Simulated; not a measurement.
# Charge state 0 of O_i (8-fold void) in Al2O3 (R-3c)

Aim: the structure, spin and electronic states of O_i (8-fold void) in Al2O3 (R-3c) with charge 0. The model is a cell of 80 host atoms with 1 O put in.

Calculated with an electronic-structure code; plane-wave PAW DFT, LDA; relaxation and single points of a defect supercell.

## (1) The starting structure

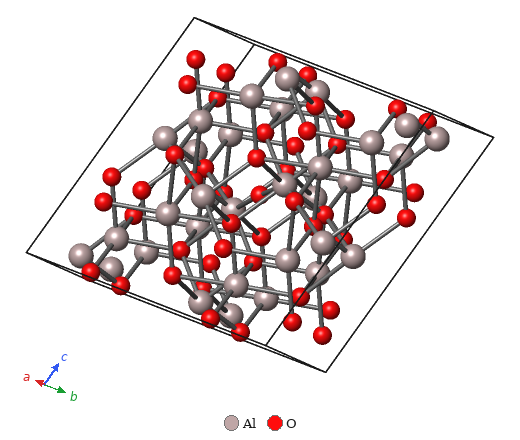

The starting structure, seen from a free direction (aluminium light grey, oxygen red). Bonds to atoms that aren't drawn are left out.

The cell holds 81 atoms: 32 Al and 49 O. Its edges and angles: a = 10.183 Å, b = 10.183 Å, c = 10.183 Å, α = 55.3°, β = 55.3°, γ = 55.3°. It derives from Al2O3 (space group R-3c). Nearest the centre at fractional (0.495, 0.496, 0.009): O81 at 0.00 Å, Al63 at 1.91 Å, Al12 at 1.91 Å, O47 at 1.91 Å, O10 at 1.91 Å, O59 at 1.97 Å, O28 at 1.97 Å, O75 at 2.02 Å.

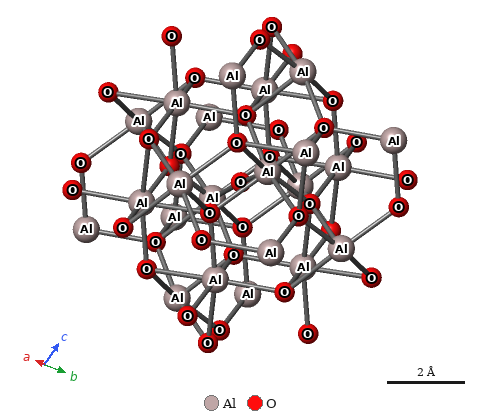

The atoms within 5 Å of the centre.

Coordinates:

```xyz
81
Lattice="4.7292 2.7304 8.5945 -4.7292 2.7304 8.5945 0.0000 -5.4609 8.5945" Properties=species:S:1:pos:R:3 pbc="T T T"
Al    0.0000    0.0000    8.3536
Al    0.0000    0.0000   10.9842
Al    0.0000    0.0000    1.9077
Al    0.0000    0.0000    4.5382
O     0.9181   -1.3652    5.3716
O     1.6414    0.1125    7.5202
O    -1.6414   -0.1125    5.3716
O     0.7232    1.4777    5.3716
O    -0.7232   -1.4777    7.5202
O    -0.9181    1.3652    7.5202
Al    0.0000   -2.7304   12.6508
Al    0.0000   -2.7304   15.2814
Al    0.0000   -2.7304    6.2049
Al    0.0000   -2.7304    8.8355
O     0.9181   -4.0956    9.6689
O     1.6414   -2.6179   11.8175
O    -1.6414   -2.8430    9.6689
O     0.7232   -1.2527    9.6689
O    -0.7232   -4.2082   11.8175
O    -0.9181   -1.3652   11.8175
Al   -2.3646    1.3652   12.6508
Al   -2.3646    1.3652   15.2814
Al   -2.3646    1.3652    6.2049
Al   -2.3646    1.3652    8.8355
O    -1.4465    0.0000    9.6689
O    -0.7232    1.4777   11.8175
O    -4.0060    1.2527    9.6689
O    -1.6414    2.8430    9.6689
O    -3.0879   -0.1125   11.8175
O    -3.2828    2.7304   11.8175
Al   -2.3646   -1.3652   16.9481
Al   -2.3646   -1.3652   19.5787
Al   -2.3646   -1.3652   10.5022
Al   -2.3646   -1.3652   13.1328
O    -1.4465   -2.7304   13.9661
O    -0.7232   -1.2527   16.1148
O    -4.0060   -1.4777   13.9661
O    -1.6414    0.1125   13.9661
O    -3.0879   -2.8430   16.1148
O    -3.2828    0.0000   16.1148
Al    2.3646    1.3652   12.6508
Al    2.3646    1.3652   15.2814
Al    2.3646    1.3652    6.2049
Al    2.3646    1.3652    8.8355
O     3.2828    0.0000    9.6689
O     4.0060    1.4777   11.8175
O     0.7232    1.2527    9.6689
O     3.0879    2.8430    9.6689
O     1.6414   -0.1125   11.8175
O     1.4465    2.7304   11.8175
Al    2.3646   -1.3652   16.9481
Al    2.3646   -1.3652   19.5787
Al    2.3646   -1.3652   10.5022
Al    2.3646   -1.3652   13.1328
O     3.2828   -2.7304   13.9661
O     4.0060   -1.2527   16.1148
O     0.7232   -1.4777   13.9661
O     3.0879    0.1125   13.9661
O     1.6414   -2.8430   16.1148
O     1.4465    0.0000   16.1148
Al    0.0000    2.7304   16.9481
Al    0.0000    2.7304   19.5787
Al    0.0000    2.7304   10.5022
Al    0.0000    2.7304   13.1328
O     0.9181    1.3652   13.9661
O     1.6414    2.8430   16.1148
O    -1.6414    2.6179   13.9661
O     0.7232    4.2082   13.9661
O    -0.7232    1.2527   16.1148
O    -0.9181    4.0956   16.1148
Al    0.0000    0.0000   21.2454
Al    0.0000    0.0000   23.8760
Al    0.0000    0.0000   14.7995
Al    0.0000    0.0000   17.4301
O     0.9181   -1.3652   18.2634
O     1.6414    0.1125   20.4120
O    -1.6414   -0.1125   18.2634
O     0.7232    1.4777   18.2634
O    -0.7232   -1.4777   20.4120
O    -0.9181    1.3652   20.4120
O    -0.0051    2.6548    8.5946
```

Screening for the image-charge correction: ε∞ = (3.25, 3.25, 3.21), ε0 = (9.37, 9.37, 11.31), computed on the host (DFPT, LDA).

The cell's shortest repeat is 9.5 Å.

## (2) Relaxing the atoms, LDA

Each atom starts 0.03 Å or so off its site in a random direction. Forces are taken at one point at (¼, ¼, ¼).

A first try with fixed occupations did not converge (297 cycles in all, 1.9 min). This run has a Fermi–Dirac width of 0.01 eV.

Contents of q0.relax_smeared/input.yaml:

```yaml
crystal:
  lattice:
    - [2.36462082, 1.36521447, 4.29727071]
    - [-2.36462082, 1.36521447, 4.29727071]
    - [0.0, -2.73042893, 4.29727071]
  atoms:
    - { symbol: Al, position: [0.6479746, 0.6479746, 0.6479746] }
    - { symbol: Al, position: [0.8520254, 0.8520254, 0.8520254] }
    - { symbol: Al, position: [0.1479746, 0.1479746, 0.1479746] }
    - { symbol: Al, position: [0.3520254, 0.3520254, 0.3520254] }
    - { symbol: O, position: [0.44414136, 0.05585864, 0.75] }
    - { symbol: O, position: [0.94414136, 0.25, 0.55585864] }
    - { symbol: O, position: [0.05585864, 0.75, 0.44414136] }
    - { symbol: O, position: [0.75, 0.44414136, 0.05585864] }
    - { symbol: O, position: [0.25, 0.55585864, 0.94414136] }
    - { symbol: O, position: [0.55585864, 0.94414136, 0.25] }
  supercell: [2, 2, 2]
  defects:
    - { interstitial: { symbol: O, position: [0.494839, 0.495925, 0.009237] } }
basis:
  ecutwfc: 420
  xc_grid: 2
hamiltonian:
  xc: lda
kpoints:
  mp_grid: { grid: [1, 1, 1], shift: [0.25, 0.25, 0.25] }
scf:
  occupations: { method: fermi_dirac, width: 0.01 }
  max_iter: 80
output:
  forces: true
  charged_corrections: { epsilon: [3.25, 3.25, 3.21], static_epsilon: [9.37, 9.37, 11.31] }
relax:
  f_tol: 0.02
  max_steps: 80
  random_displacement: { amplitude: 0.03, seed: 3646 }
checkpoint:
  write: "../q0.relax_smeared.run"
  compress: false
  write_wavefunctions: true
  write_every: 100000
```

Run with:

```bash
$ dft run input.yaml --threads 4 --pin off --max-ram 6594MiB --backend cpu --events-out ev --progress --plain --runs-dir out
```

Numbers of over 12 decimals in the logs are rounded to 6 here.

Log:

```text
[... repeated set-up lines and file paths are left out, and long positions are rounded to six places ...]
Engine: dft, aarch64-unknown-linux-gnu
Pseudopotentials: kind: paw
Pseudopotential: Al, paw, valence charge 3, recommended cutoff 420 eV (normal), Al.paw
Pseudopotential: O, paw, valence charge 6, recommended cutoff 420 eV (normal), O.paw
Functional definition: SPW92
  exchange = slater_x
  correlation = pw_c
Crystal: 81 atoms, lattice volume = 665.881 Å³
Basis set: ecut = 420 eV, 12965 PW (Γ), exchange–correlation on 144×144×144 points (8 copies of the dense FFT grid, shifted against one another)
Bands: 276, of which v1, the nominal top of the filled ones, is band 195 counted from 1 (194 counted from 0)
Symmetry: 1 space group operations
k-points: 1
Non-local potential: Al, projectors of the file, l = 0: 2, l = 1: 2, l = 2: 1
Non-local potential: O, projectors of the file, l = 0: 2, l = 1: 2, l = 2: 1
PAW form: soft (Blöchl's): semilocal exchange-correlation on the pseudo side does not see the compensation charge
PAW frozen core: Al, regenerated for the run's functional, and the local potential with it (the file was generated under x = pbe(κ = 0.804, μ = 0.219515), c = pbe(β = 0.066725))
PAW frozen core: O, regenerated for the run's functional, and the local potential with it (the file was generated under x = pbe(κ = 0.804, μ = 0.219515), c = pbe(β = 0.066725))
PAW one-centre angular grid: Al, 110 points (default); XC on 64 Gauss nodes
PAW one-centre angular grid: O, 110 points (default); XC on 64 Gauss nodes
Initial density: superposition of atomic densities (neutral atoms: chi_scale 0, normalization atom), corrected by the library's trained network
Initial wavefunctions: pseudopotential atomic-orbital guess
Functional: x = slater, c = lda
SCF iter   1: F=—  HF=-43743.033716 eV  |F-HF|=—  |Δ(HF+E_count)|=         —  Δρ=1.83e-2  dr2=2.02e0  ethr=1.77e-3  ⟨swp⟩=8.0  Hψ=1452  notcnv=0  defer=30
preconditioner: auto → Kerker (q_TF=auto, 2.496 Å⁻¹)  [metal: Δε(μ)=0.003 eV  Ē_g=17.368 eV  σ=0.010 eV  W_gap=0.08  n_scr=174 (ndim 8)  ℏωp=28.4 eV  f_vac=0.000  D(μ)=99.38/eV (n_scr^D=1592)]
SCF iter   2: F=—  HF=-43742.539357 eV  |F-HF|=—  |Δ(HF+E_count)|=   4.94e-1  Δρ=1.64e-2  dr2=8.46e-1  ethr=5.17e-4  ⟨swp⟩=3.0  Hψ=473  notcnv=0  defer=73
SCF iter   3: F=—  HF=-43742.736477 eV  |F-HF|=—  |Δ(HF+E_count)|=   1.97e-1  Δρ=3.27e-2  dr2=2.08e0  ethr=2.17e-4  ⟨swp⟩=2.0  Hψ=406  notcnv=0  defer=73  recentre
SCF iter   4: F=—  HF=-43742.488263 eV  |F-HF|=—  |Δ(HF+E_count)|=   2.48e-1  Δρ=2.64e-2  dr2=1.43e0  ethr=2.17e-4  ⟨swp⟩=2.0  Hψ=466  notcnv=0  defer=73
SCF iter   5: F=—  HF=-43742.518820 eV  |F-HF|=—  |Δ(HF+E_count)|=   3.06e-2  Δρ=2.77e-2  dr2=1.61e0  ethr=2.17e-4  ⟨swp⟩=2.0  Hψ=350  notcnv=0  defer=73
SCF iter   6: F=—  HF=-43742.578102 eV  |F-HF|=—  |Δ(HF+E_count)|=   5.93e-2  Δρ=2.87e-2  dr2=1.68e0  ethr=2.17e-4  ⟨swp⟩=1.0  Hψ=203  notcnv=0  defer=73
SCF iter   7: F=—  HF=-43742.510640 eV  |F-HF|=—  |Δ(HF+E_count)|=   6.75e-2  Δρ=2.72e-2  dr2=1.52e0  ethr=2.17e-4  ⟨swp⟩=1.0  Hψ=203  notcnv=0  defer=73
SCF iter   8: F=—  HF=-43742.430913 eV  |F-HF|=—  |Δ(HF+E_count)|=   7.97e-2  Δρ=2.20e-2  dr2=1.01e0  ethr=2.17e-4  ⟨swp⟩=1.0  Hψ=318  notcnv=0  defer=73
SCF iter   9: F=—  HF=-43742.410643 eV  |F-HF|=—  |Δ(HF+E_count)|=   2.03e-2  Δρ=1.38e-2  dr2=3.87e-1  ethr=2.17e-4  ⟨swp⟩=1.0  Hψ=203  notcnv=0  defer=73
SCF iter  10: F=—  HF=-43742.409573 eV  |F-HF|=—  |Δ(HF+E_count)|=   1.07e-3  Δρ=1.24e-2  dr2=3.15e-1  ethr=9.93e-5  ⟨swp⟩=1.0  Hψ=203  notcnv=0  defer=73
SCF iter  11: F=—  HF=-43742.410114 eV  |F-HF|=—  |Δ(HF+E_count)|=   5.40e-4  Δρ=1.31e-2  dr2=3.69e-1  ethr=8.08e-5  ⟨swp⟩=1.0  Hψ=203  notcnv=0  defer=73
SCF iter  12: F=—  HF=-43742.405898 eV  |F-HF|=—  |Δ(HF+E_count)|=   4.22e-3  Δρ=8.72e-3  dr2=1.58e-1  ethr=8.08e-5  ⟨swp⟩=1.0  Hψ=203  notcnv=0  defer=73
SCF iter  13: F=—  HF=-43742.404367 eV  |F-HF|=—  |Δ(HF+E_count)|=   1.53e-3  Δρ=6.06e-3  dr2=7.62e-2  ethr=4.04e-5  ⟨swp⟩=1.0  Hψ=203  notcnv=0  defer=73
SCF iter  14: F=—  HF=-43742.403486 eV  |F-HF|=—  |Δ(HF+E_count)|=   8.81e-4  Δρ=3.33e-3  dr2=2.27e-2  ethr=1.95e-5  ⟨swp⟩=1.0  Hψ=203  notcnv=0  defer=73
SCF iter  15: F=—  HF=-43742.403120 eV  |F-HF|=—  |Δ(HF+E_count)|=   3.66e-4  Δρ=8.13e-4  dr2=1.36e-3  ethr=5.83e-6  ⟨swp⟩=1.0  Hψ=203  notcnv=0  defer=73
SCF iter  16: F=—  HF=-43742.403591 eV  |F-HF|=—  |Δ(HF+E_count)|=   4.71e-4  Δρ=1.35e-4  dr2=3.66e-5  ethr=3.49e-7  ⟨swp⟩=1.0  Hψ=203  notcnv=0  defer=73
SCF iter  17: F=—  HF=-43742.403589 eV  |F-HF|=—  |Δ(HF+E_count)|=   2.10e-6  Δρ=7.48e-5  dr2=1.21e-5  ethr=9.39e-9  ⟨swp⟩=2.0  Hψ=204  notcnv=0  defer=73
SCF iter  18: F=-43742.403586 eV  HF=-43742.403589 eV  |F-HF|=2.38e-6  |Δ(HF+E_count)|=   1.21e-7  Δρ=4.01e-5  dr2=3.43e-6  ethr=2.56e-9  ⟨swp⟩=2.0  Hψ=476  notcnv=0
SCF 1 converged in 18 iterations: F = -43742.403586 eV  dr2 = 3.43e-6
  greatest PAW one-centre occupation: 0.903 electrons in one spin orbital (limit 2), on the O atom at site 80 (counted from 0), in its partial waves of l = 0
relax step   1: F+E_penalty+E_count = -43742.40358636 eV  Δ(F+E_penalty+E_count) = +0.000e0 eV  max|allowed force component| = 3.162e0 eV/Å  Δτ_max = 0.0000 Å  (18 SCF iters, dr2 threshold 1.00e-5 eV, accepted)
[... the SCF cycles and remarks between the steps are left out from here to the last step ...]
relax step   2: F+E_penalty+E_count = -43744.39555421 eV  Δ(F+E_penalty+E_count) = -1.992e0 eV  max|allowed force component| = 1.363e0 eV/Å  Δτ_max = 0.1046 Å  (17 SCF iters, dr2 threshold 1.00e-4 eV, accepted)
relax step   3: F+E_penalty+E_count = -43745.10003405 eV  Δ(F+E_penalty+E_count) = -7.045e-1 eV  max|allowed force component| = 3.661e-1 eV/Å  Δτ_max = 0.1045 Å  (18 SCF iters, dr2 threshold 1.00e-4 eV, accepted)
relax step   4: F+E_penalty+E_count = -43745.11727575 eV  Δ(F+E_penalty+E_count) = -1.724e-2 eV  max|allowed force component| = 2.819e-2 eV/Å  Δτ_max = 0.0236 Å  (11 SCF iters, dr2 threshold 9.67e-6 eV, accepted)
SCF iter   1: F=—  HF=-43745.117363 eV  |F-HF|=—  |Δ(HF+E_count)|=         —  Δρ=9.61e-4  dr2=2.58e-3  ethr=4.38e-6  ⟨swp⟩=4.0  Hψ=577  notcnv=0  defer=73
SCF iter   2: F=—  HF=-43745.118804 eV  |F-HF|=—  |Δ(HF+E_count)|=   1.44e-3  Δρ=5.84e-3  dr2=8.37e-2  ethr=6.62e-7  ⟨swp⟩=2.0  Hψ=465  notcnv=0  defer=73  recentre
SCF iter   3: F=—  HF=-43745.117285 eV  |F-HF|=—  |Δ(HF+E_count)|=   1.52e-3  Δρ=2.25e-4  dr2=2.57e-4  ethr=6.62e-7  ⟨swp⟩=2.0  Hψ=204  notcnv=0  defer=73
SCF iter   4: F=—  HF=-43745.117245 eV  |F-HF|=—  |Δ(HF+E_count)|=   4.05e-5  Δρ=9.53e-5  dr2=6.14e-5  ethr=6.58e-8  ⟨swp⟩=3.0  Hψ=397  notcnv=0  defer=73
SCF iter   5: F=—  HF=-43745.117736 eV  |F-HF|=—  |Δ(HF+E_count)|=   4.91e-4  Δρ=8.20e-5  dr2=3.24e-5  ethr=1.57e-8  ⟨swp⟩=1.0  Hψ=203  notcnv=0  defer=73
SCF iter   6: F=—  HF=-43745.117765 eV  |F-HF|=—  |Δ(HF+E_count)|=   2.94e-5  Δρ=8.67e-4  dr2=1.88e-3  ethr=8.31e-9  ⟨swp⟩=2.0  Hψ=351  notcnv=0  defer=73  recentre
SCF iter   7: F=—  HF=-43745.117732 eV  |F-HF|=—  |Δ(HF+E_count)|=   3.35e-5  Δρ=3.89e-5  dr2=9.16e-6  ethr=8.31e-9  ⟨swp⟩=2.0  Hψ=351  notcnv=0  defer=73
SCF iter   8: F=—  HF=-43745.117730 eV  |F-HF|=—  |Δ(HF+E_count)|=   1.60e-6  Δρ=2.20e-5  dr2=2.16e-6  ethr=2.35e-9  ⟨swp⟩=2.0  Hψ=350  notcnv=0  defer=73
SCF iter   9: F=—  HF=-43745.117730 eV  |F-HF|=—  |Δ(HF+E_count)|=   1.74e-7  Δρ=1.44e-5  dr2=7.75e-7  ethr=5.53e-10  ⟨swp⟩=1.0  Hψ=203  notcnv=0  defer=73
SCF iter  10: F=—  HF=-43745.117730 eV  |F-HF|=—  |Δ(HF+E_count)|=   4.22e-8  Δρ=8.76e-6  dr2=2.72e-7  ethr=1.99e-10  ⟨swp⟩=1.0  Hψ=203  notcnv=0  defer=73
SCF iter  11: F=-43745.117730 eV  HF=-43745.117730 eV  |F-HF|=3.84e-8  |Δ(HF+E_count)|=   1.54e-8  Δρ=3.75e-6  dr2=4.86e-8  ethr=2.56e-11  ⟨swp⟩=3.0  Hψ=623  notcnv=0
SCF 5 converged in 11 iterations: F = -43745.117730 eV  dr2 = 4.86e-8
relax step   5: F+E_penalty+E_count = -43745.11772988 eV  Δ(F+E_penalty+E_count) = -4.541e-4 eV  max|allowed force component| = 1.017e-2 eV/Å  Δτ_max = 0.0026 Å  (11 SCF iters, accepted)
NSCF: frozen V_eff on 1 k-points
the band table was solved once a step of the walk had ended and its energy, with any forces and stress, was formed, with the checks that follow a solve (1320 applications of the Hamiltonian). They found nothing against the state; [...]
SCF converged after 11 iterations
Free energy (F): -43745.117730 eV
Harris-Foulkes:  -43745.117730 eV  (|F-HF|=3.84e-8)
Internal energy: -43745.090012 eV  (E = F + TS)
E sigma→0 (E₀):  -43745.103871 eV
Entropy (-TS):   -0.027718 eV (-0.342 meV/atom)
Fermi energy:    9.260541 eV
--- Per-component energies (eV) ---
  E_band       = 557.034128
  E_kinetic    = 9631.625771
  E_local      = -15890.431888  (includes V_loc(G=0)·N_el)
  E_nonlocal   = 2768.521039
  E_hartree    = 5834.182073
  E_xc         = -4916.488864
  E_vxc        = -5643.525262  (∫ρ·V_xc dr)
  E_paw        = -21436.523890  (= ΣΔE_a)
  E_vpaw       = -1977.646152  (= ΣTr[D̂ρ^β])
  E_aug_tail   = 0.126693  (compensation charges beyond the density's cutoff)
  E_ewald      = -19742.633027
  E_core_change = 6.532082  (= ΣΔE_core)
  E_smearing   = -0.027718  (= −TS)
  E_closure    = -0.000000  (closes the sum)
  Σ components = -43745.117730   (vs F -43745.117730, Δ=0.00e0)
--- Forces (eV/Å), atoms counted from 1 ---
  atom   1  Al     0.00371159    -0.00112718    -0.00125217
  atom   2  Al     0.00299321     0.00214525    -0.00242928
  [... 7 atoms left out ...]
  atom  10  O     -0.00056996    -0.00033453     0.00243776
  [... 1 atom left out ...]
  atom  12  Al     0.00017314     0.00071679    -0.00743947
  [... 15 atoms left out ...]
  atom  28  O      0.00050599    -0.00057864    -0.00027766
  [... 7 atoms left out ...]
  atom  36  O      0.00014585    -0.00095705     0.00211501
  [... 10 atoms left out ...]
  atom  47  O     -0.00200488    -0.00054907     0.00292030
  [... 11 atoms left out ...]
  atom  59  O     -0.00545860     0.00283275     0.00428753
  [... 3 atoms left out ...]
  atom  63  Al    -0.00133086    -0.00324653     0.00138130
  [... 11 atoms left out ...]
  atom  75  O      0.00095800     0.00256283     0.00237674
  [... 5 atoms left out ...]
  atom  81  O      0.00335455     0.00113270    -0.01017473
  max |Σ_I F_I| component: 6.69e-6 eV/Å
--- Band table (eV) ---
  k-point 0: bands = ["-11.4629", "-10.8887", "-10.4776", "-10.3185", [... 268 left out ...] "21.0430", "21.0448", "21.1254", "21.1260"]
--- Relaxed structure (5 steps of the walk, 5 accepted, 0 SCFs on fresh bases) ---
  F+E_penalty+E_count = -43745.11772988 eV   max|allowed force component| = 1.017e-2 eV/Å
  atoms:
    - { symbol: Al, position: [0.322982, 0.320131, 0.330409] }
    - { symbol: Al, position: [0.425538, 0.425577, 0.430008] }
    [... 7 atoms left out ...]
    - { symbol: O, position: [0.258944, 0.465799, 0.141856] }
    [... 1 atom left out ...]
    - { symbol: Al, position: [0.428321, 0.428602, 0.929240] }
    [... 15 atoms left out ...]
    - { symbol: O, position: [0.357996, 0.741113, 0.034568] }
    [... 7 atoms left out ...]
    - { symbol: O, position: [0.465459, 0.641491, 0.760071] }
    [... 10 atoms left out ...]
    - { symbol: O, position: [0.533804, 0.358687, 0.240714] }
    [... 11 atoms left out ...]
    - { symbol: O, position: [0.641127, 0.259337, 0.966082] }
    [... 3 atoms left out ...]
    - { symbol: Al, position: [0.571053, 0.571846, 0.071533] }
    [... 11 atoms left out ...]
    - { symbol: O, position: [0.740360, 0.534514, 0.858711] }
    [... 5 atoms left out ...]
    - { symbol: O, position: [0.499664, 0.500290, 0.000509] }
```

Wall time 51 s (4 threads of Arm Neoverse V2, shared host); peak memory 1.3 GiB.

The steps of the relaxation:

```
step  energy less that of the first step (eV)  largest force component (eV/Å)
   1                                   0.0000                          3.1623
   2                                  -1.9920                          1.3631
   3                                  -2.6964                          0.3661
   4                                  -2.7137                          0.0282
   5                                  -2.7141                          0.0102
```

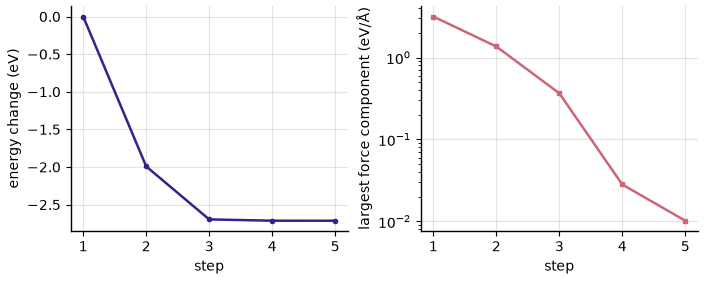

Energy and largest force along the relaxation.

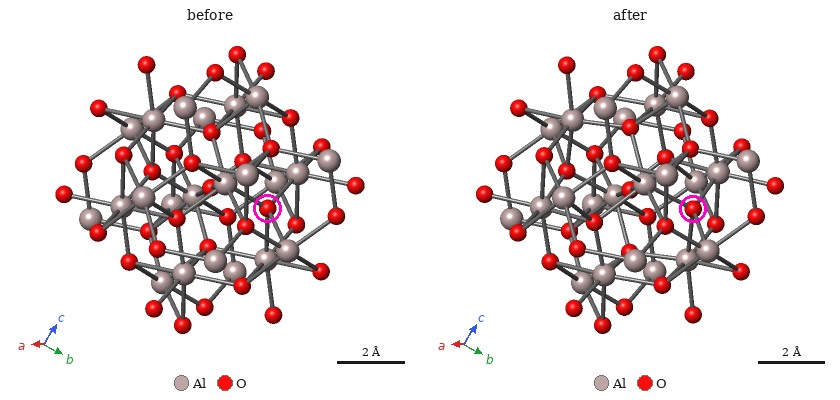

Before and after: the atoms that start within 5 Å of the centre. O28, which moves most, is ringed if it is among them.

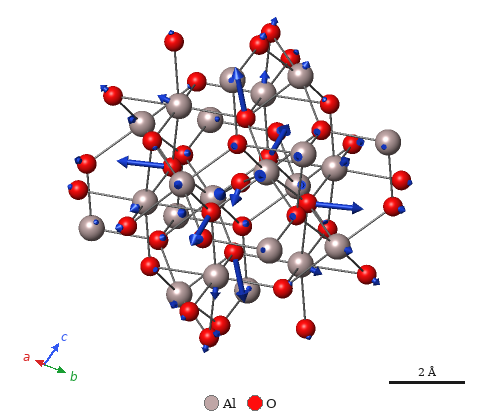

Displacements in the relaxation from the typed sites near the centre, exaggerated, the mean shift taken out; the longest in the cell stands for 0.19 Å.

The atoms that moved most (Å, from the sites as typed, ahead of the random displacement, the mean shift of all atoms taken out):

```
atom      dx      dy      dz  length
 O28  -0.168  -0.029   0.074   0.186
 O10  -0.058  -0.160  -0.073   0.185
 O59   0.167   0.027  -0.074   0.184
 O75   0.058   0.158   0.073   0.184
 O47   0.107  -0.129   0.070   0.182
 O36  -0.107   0.126  -0.070   0.179
 O81   0.005   0.074   0.003   0.074
Al12   0.001  -0.003   0.069   0.069
```

The largest force component ends at 0.0102 eV/Å, within the tolerance of 0.02 eV/Å. The energy fell by 2.71 eV, counted from the randomly displaced start.

Neighbours of O81 at the end:

```csv
atom,distance (Å)
Al63,1.839
Al12,1.842
O47,2.137
O36,2.140
O75,2.142
O28,2.142
O10,2.144
O59,2.145
```

(Continued in part 2 of 2.)

[Logs are printed without paths, hosts, clocks, repeated set-up lines and the standing remarks that a program may print on its own settings, such as how far it seeks lower states.]

[Hosts, paths, dates, database ids (printed as entryN), source tags and the programs' standing remarks are cut or masked in the printed files.]

[A defect's name tells the site on which it was built; relaxed atoms can leave that site.]

[For some hosts the program warned that the k-mesh of the response run may be too coarse for force constants and the static dielectric constant; such warnings are not shown here.]
